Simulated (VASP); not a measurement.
GaN, space group F-43m: electronic bands.

Method: PBE; plane waves and PAW (Ga_d_GW, N_GW) (VASP 6.6.1). Settings: PAW datasets (Ga_d_GW, N_GW), PAW release PBE 64, 8×8×8 k-mesh, ENCUT 450 eV, ISMEAR 0, SIGMA 0.01 eV.

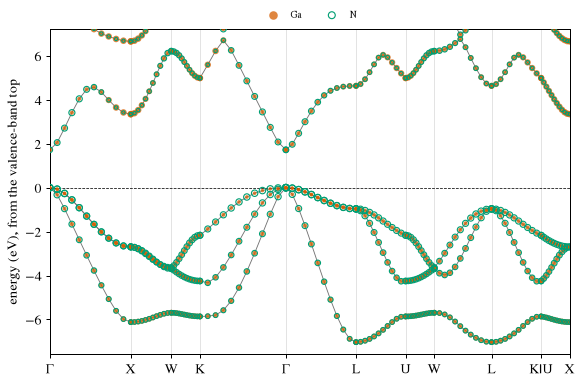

Electronic bands along the path; dots are coloured as in the legend, and their area grows with the weight.

Read off the main features.

On this path the gap is direct, 1.72 eV, with the valence top at Γ and the conduction bottom at Γ. The 18 valence electrons fill 9 bands exactly, which allows a gap.

The highest empty bands on the path are converged less tightly, to about 0.1 eV. The electronic bands at the labelled points (eV, zero at the valence-band top; v1 is the highest filled band, c1 the lowest empty one):

```tsv
point	v3	v2	v1	c1	c2
Γ	0.00	0.00	0.00	1.72	10.30
X	-6.12	-2.70	-2.70	3.35	6.66
W	-5.69	-3.69	-3.64	6.22	8.39
K	-5.86	-4.25	-2.17	4.99	7.86
Γ	0.00	0.00	0.00	1.72	10.30
L	-7.04	-0.97	-0.97	4.64	8.73
U	-5.86	-4.25	-2.17	4.99	7.86
W	-5.69	-3.69	-3.64	6.22	8.39
L	-7.04	-0.97	-0.97	4.64	8.73
K	-5.86	-4.25	-2.17	4.99	7.86
jump to U	-5.86	-4.25	-2.17	4.99	7.86
X	-6.12	-2.70	-2.70	3.35	6.66
```

The run (VASP, SCF and bands, PBE, GaN, 2 atoms, k-mesh 8×8×8, cutoff 450 eV) took 2.8 s on 8 MPI ranks of Intel Xeon 6975P-C (Granite Rapids), shared host.

[Lines on the potential files, build, host, timing and source positions are cut from VASP's logs without a mark.]

[Logs are printed without paths, hosts, clocks, repeated set-up lines and the standing remarks that a program may print on its own settings, such as how far it seeks lower states.]

[Hosts, paths, dates, database ids (printed as entryN), source tags and the programs' standing remarks are cut or masked in the printed files.]

[Pressures printed for these runs are not shown converged in the cutoff: they can be off by several GPa and have the wrong sign.]

[In band tables of VASP the shares of atoms and orbitals are scaled to a sum of 1 inside the atoms' spheres.]
